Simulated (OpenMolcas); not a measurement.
# Multiconfigurational calculation, with input and output: Co⁴⁺

Co⁴⁺, among 5 point charges of −2.5 e at 2.34 Å, trigonal bipyramid (D3h), axial distortion 1.16, whose field is part of the energies. Computed at this level: state-averaged SS-CASPT2, IPEA shift 0.25, imaginary shift 0.1 hartree, closed shells 3s 3p correlated, active space 5 electrons in the shell 3d, basis ANO-RCC-VDZP, DKH2 scalar Hamiltonian, spin-orbit coupling by RASSI with atomic mean-field integrals (OpenMolcas).

### The input
```
&GATEWAY
Coord
1

Co 0.0 0.0 0.0
Basis=ANO-RCC-VDZP
Group=NoSym
NoMove
AngMom=0.0 0.0 0.0
AMFI
XField
5 Angstrom 0
2.340000 0.000000 0.000000 -2.500000
-1.170000 2.026499 0.000000 -2.500000
-1.170000 -2.026499 0.000000 -2.500000
0.000000 0.000000 2.714400 -2.500000
0.000000 0.000000 -2.714400 -2.500000
&SEWARD
&RASSCF
FileOrb=start.orb
Symmetry=1
Spin=6
nActEl=5 0 0
Inactive=9
Ras2=5
CIRoot=1 1 1
SDav=1
CIMx=300
Iter=120 100
PrWF=0.3
OrbListing=Nothing
MaxOrb=0
>>> COPY $Project.JobIph JOB001
&RASSCF
FileOrb=start.orb
Symmetry=1
Spin=4
nActEl=5 0 0
Inactive=9
Ras2=5
CIRoot=24 24 1
SDav=24
CIMx=300
Iter=120 100
PrWF=0.3
OrbListing=Nothing
MaxOrb=0
>>> COPY $Project.JobIph JOB002
&RASSCF
FileOrb=start.orb
Symmetry=1
Spin=2
nActEl=5 0 0
Inactive=9
Ras2=5
CIRoot=75 75 1
SDav=75
CIMx=300
Iter=120 100
PrWF=0.3
OrbListing=Nothing
MaxOrb=0
>>> COPY $Project.JobIph JOB003
&RASSI
NrOfJobIphs=3 1 24 75
1
1 2 3 4 5 6 7 8 9 10 11 12 13 14 15 16 17 18 19 20 21 22 23 24
1 2 3 4 5 6 7 8 9 10 11 12 13 14 15 16 17 18 19 20 21 22 23 24 25 26 27
28 29 30 31 32 33 34 35 36 37 38 39 40 41 42 43 44 45 46 47 48 49 50 51
52 53 54 55 56 57 58 59 60 61 62 63 64 65 66 67 68 69 70 71 72 73 74 75
IphNames
JOB001
JOB002
JOB003
EJob
SpinOrbit
DIPRint=1.0
SOCoupling=1000.0
Subsets=2
Property=9
'ANGMOM' 1 'ANGMOM' 2 'ANGMOM' 3 'MLTPL  1' 1 'MLTPL  1' 2 'MLTPL  1' 3
'AMFI' 1 'AMFI' 2 'AMFI' 3
SOProperty=3
'ANGMOM' 1 'ANGMOM' 2 'ANGMOM' 3
>>> COPY JOB001 $Project.JobIph
&CASPT2
Multistate=1 1
Frozen=5
IPEA=0.25
Imaginary=0.1
MaxIter=60
WThr=0.0 0.3 0.05
PrWF=0.5
NoMix
>>> COPY JOB002 $Project.JobIph
&CASPT2
Multistate=24 1 2 3 4 5 6 7 8 9 10 11 12 13 14 15 16 17 18 19 20 21 22
23 24
NoMult
Frozen=5
IPEA=0.25
Imaginary=0.1
MaxIter=60
WThr=0.0 0.3 0.05
PrWF=0.5
NoMix
>>> COPY JOB003 $Project.JobIph
&CASPT2
Multistate=75 1 2 3 4 5 6 7 8 9 10 11 12 13 14 15 16 17 18 19 20 21 22
23 24 25 26 27 28 29 30 31 32 33 34 35 36 37 38 39 40 41 42 43 44 45 46
47 48 49 50 51 52 53 54 55 56 57 58 59 60 61 62 63 64 65 66 67 68 69 70
71 72 73 74 75
NoMult
Frozen=5
IPEA=0.25
Imaginary=0.1
MaxIter=60
WThr=0.0 0.3 0.05
PrWF=0.5
NoMix
```

The file start.orb holds starting orbitals from an earlier step. A driver script formed the levels outside the program, from RASSI's spin-orbit matrix and the CASPT2 energies (for multi-state variants, the effective Hamiltonian), averaged over the components of each term or state. The log and the time are those of the CASPT2 step.

Launched with:
```bash
OMP_NUM_THREADS=1 MOLCAS_MEM=1689 MOLCAS_PROJECT=a pymolcas a.inp > a.log  # once for each step of the input, in one work folder
```

### The program's output (extracts)
```
--- CASPT2 ---
Orbital specifications:
      -----------------------

      Symmetry species                           1
                                                 a
      Frozen orbitals                            5
      Inactive orbitals                          4
      Active orbitals                            5
      Secondary orbitals                        20
      Deleted orbitals                           0
      Number of basis functions                 34
Type of calculation                        SS-CASPT2
      Fock operator                              state-specific
      IPEA shift                                 0.25
      Real shift                                 0.00
      Imaginary shift                            0.10
      The input orbitals will be transformed to quasi-canonical
Reference energy:       -1398.7182155290
      E2 (Non-variational):      -0.2477495531
      Shift correction:          -0.0000451348
      E2 (Variational):          -0.2477946879
      Total energy:           -1398.9660102169
      Residual norm:              0.0000006072
      Reference weight:           0.96917
      Contributions to the CASPT2 correlation energy
      Active & Virtual Only:         -0.0449274207
      One Inactive Excited:          -0.1309209443
      Two Inactive Excited:          -0.0719011881
::    CASPT2 Root  1     Total energy:  -1398.96601022
--- CASPT2 ---
Orbital specifications:
      -----------------------

      Symmetry species                           1
                                                 a
      Frozen orbitals                            5
      Inactive orbitals                          4
      Active orbitals                            5
      Secondary orbitals                        20
      Deleted orbitals                           0
      Number of basis functions                 34
Type of calculation                        SS-CASPT2
      Fock operator                              state-specific
      IPEA shift                                 0.25
      Real shift                                 0.00
      Imaginary shift                            0.10
      The input orbitals will be transformed to quasi-canonical
Reference energy:       -1398.5260727410
      E2 (Non-variational):      -0.2578381875
      Shift correction:          -0.0000509115
      E2 (Variational):          -0.2578890990
      Total energy:           -1398.7839618401
      Residual norm:              0.0000002572
      Reference weight:           0.96721
      Contributions to the CASPT2 correlation energy
      Active & Virtual Only:         -0.0473407208
      One Inactive Excited:          -0.1397937636
      Two Inactive Excited:          -0.0707037032
Reference energy:       -1398.5260727410
      E2 (Non-variational):      -0.2578381738
      Shift correction:          -0.0000509113
      E2 (Variational):          -0.2578890851
      Total energy:           -1398.7839618261
      Residual norm:              0.0000002572
      Reference weight:           0.96721
      Contributions to the CASPT2 correlation energy
      Active & Virtual Only:         -0.0473406858
      One Inactive Excited:          -0.1397937863
      Two Inactive Excited:          -0.0707037018
::    CASPT2 Root  1     Total energy:  -1398.78396184
::    CASPT2 Root  2     Total energy:  -1398.78396183
::    CASPT2 Root  3     Total energy:  -1398.78376603
::    CASPT2 Root  4     Total energy:  -1398.78376401
::    CASPT2 Root  5     Total energy:  -1398.78354418
::    CASPT2 Root  6     Total energy:  -1398.78359254
::    CASPT2 Root  7     Total energy:  -1398.78335537
::    CASPT2 Root  8     Total energy:  -1398.78373121
::    CASPT2 Root  9     Total energy:  -1398.78371852
::    CASPT2 Root 10     Total energy:  -1398.76630646
::    CASPT2 Root 11     Total energy:  -1398.76630643
::    CASPT2 Root 12     Total energy:  -1398.76676920
::    CASPT2 Root 13     Total energy:  -1398.74782104
::    CASPT2 Root 14     Total energy:  -1398.74786526
::    CASPT2 Root 15     Total energy:  -1398.74763207
::    CASPT2 Root 16     Total energy:  -1398.74763204
::    CASPT2 Root 17     Total energy:  -1398.74687240
::    CASPT2 Root 18     Total energy:  -1398.66875221
::    CASPT2 Root 19     Total energy:  -1398.66825660
::    CASPT2 Root 20     Total energy:  -1398.66825664
::    CASPT2 Root 21     Total energy:  -1398.66814828
::    CASPT2 Root 22     Total energy:  -1398.66814826
::    CASPT2 Root 23     Total energy:  -1398.66855873
::    CASPT2 Root 24     Total energy:  -1398.66865042
--- CASPT2 ---
Orbital specifications:
      -----------------------

      Symmetry species                           1
                                                 a
      Frozen orbitals                            5
      Inactive orbitals                          4
      Active orbitals                            5
      Secondary orbitals                        20
      Deleted orbitals                           0
      Number of basis functions                 34
Type of calculation                        SS-CASPT2
      Fock operator                              state-specific
      IPEA shift                                 0.25
      Real shift                                 0.00
      Imaginary shift                            0.10
      The input orbitals will be transformed to quasi-canonical
Reference energy:       -1398.4443542517
      E2 (Non-variational):      -0.2551679131
      Shift correction:          -0.0000488912
      E2 (Variational):          -0.2552168043
      Total energy:           -1398.6995710560
      Residual norm:              0.0000001225
      Reference weight:           0.96791
      Contributions to the CASPT2 correlation energy
      Active & Virtual Only:         -0.0443110872
      One Inactive Excited:          -0.1479262415
      Two Inactive Excited:          -0.0629305844
Reference energy:       -1398.4443542516
      E2 (Non-variational):      -0.2552355470
      Shift correction:          -0.0000489430
      E2 (Variational):          -0.2552844900
      Total energy:           -1398.6996387416
      Residual norm:              0.0000001226
      Reference weight:           0.96789
      Contributions to the CASPT2 correlation energy
      Active & Virtual Only:         -0.0443218344
      One Inactive Excited:          -0.1479770889
      Two Inactive Excited:          -0.0629366238
::    CASPT2 Root  1     Total energy:  -1398.69957106
::    CASPT2 Root  2     Total energy:  -1398.69963874
::    CASPT2 Root  3     Total energy:  -1398.69988555
::    CASPT2 Root  4     Total energy:  -1398.69990031
::    CASPT2 Root  5     Total energy:  -1398.69936626
::    CASPT2 Root  6     Total energy:  -1398.69936445
::    CASPT2 Root  7     Total energy:  -1398.69918568
::    CASPT2 Root  8     Total energy:  -1398.70096554
::    CASPT2 Root  9     Total energy:  -1398.70095228
::    CASPT2 Root 10     Total energy:  -1398.69994943
::    CASPT2 Root 11     Total energy:  -1398.69994951
::    CASPT2 Root 12     Total energy:  -1398.69941788
::    CASPT2 Root 13     Total energy:  -1398.69939760
::    CASPT2 Root 14     Total energy:  -1398.68329050
::    CASPT2 Root 15     Total energy:  -1398.68318946
::    CASPT2 Root 16     Total energy:  -1398.68347620
::    CASPT2 Root 17     Total energy:  -1398.68347621
::    CASPT2 Root 18     Total energy:  -1398.68425341
::    CASPT2 Root 19     Total energy:  -1398.67645455
::    CASPT2 Root 20     Total energy:  -1398.67645014
::    CASPT2 Root 21     Total energy:  -1398.67585161
::    CASPT2 Root 22     Total energy:  -1398.67470780
::    CASPT2 Root 23     Total energy:  -1398.67470781
::    CASPT2 Root 24     Total energy:  -1398.67454322
::    CASPT2 Root 25     Total energy:  -1398.67452075
::    CASPT2 Root 26     Total energy:  -1398.64861773
::    CASPT2 Root 27     Total energy:  -1398.64861517
::    CASPT2 Root 28     Total energy:  -1398.64829393
::    CASPT2 Root 29     Total energy:  -1398.64818729
::    CASPT2 Root 30     Total energy:  -1398.64784249
```

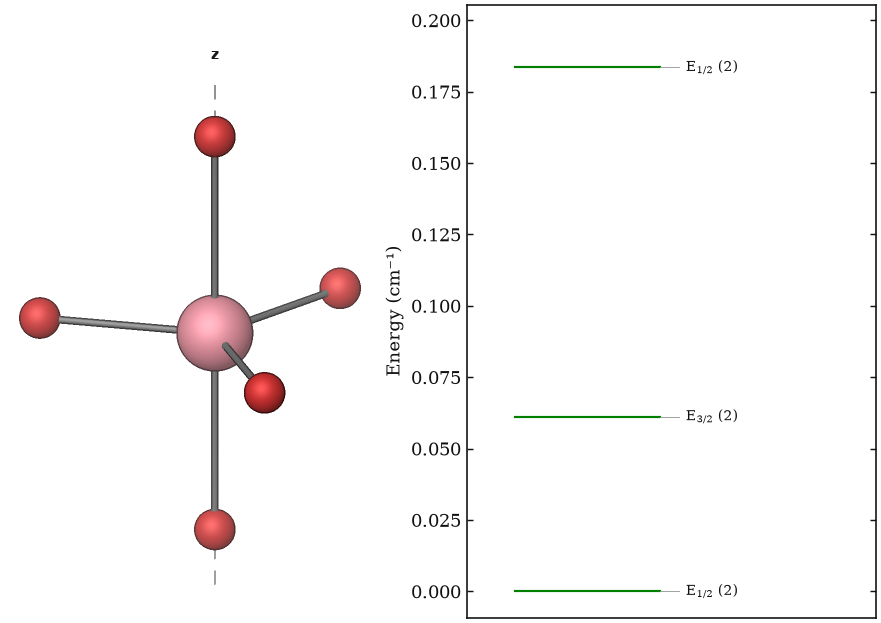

Fig. 1: Co⁴⁺ (3d⁵) among 5 point charges of −2.5 e at 2.34 Å, arranged as: trigonal bipyramid (D3h), axial distortion 1.16, with its levels. Labels give the representation in O, Td, D4 or D3 as the site allows (double group for half-integer spin) where it could be assigned and, in brackets, the degeneracy; spin-free states, where drawn, share the zero of the spin-orbit levels. The ground level is E₁/₂, a Kramers doublet, 100 % from states of spin multiplicity 6. Its principal g values are 2.00, 6.01 and 6.01, easy-plane. The next level lies at 0.061 cm⁻¹ (E₃/₂).

### Results in brief

| quantity | value |
| --- | --- |
| outcome | converged |
| energy of the lowest spin-free term | −1398.96601 hartree |
| energy of the lowest spin-orbit level | −1398.96627 hartree |
| CASPT2 correlation energy | −0.2478 hartree |
| largest spread among components of a term | 23.4 cm⁻¹ |
| lowest reference weight | 0.960 |
| hardware | 1 thread of Arm Neoverse V1, 24 GiB of memory available, shared host |
| wall time | 9.3 s |

### Remarks

Caveats: point charges lack covalency, field too small at true ligand charges; small active space favours high spin, ground spin may be wrong.
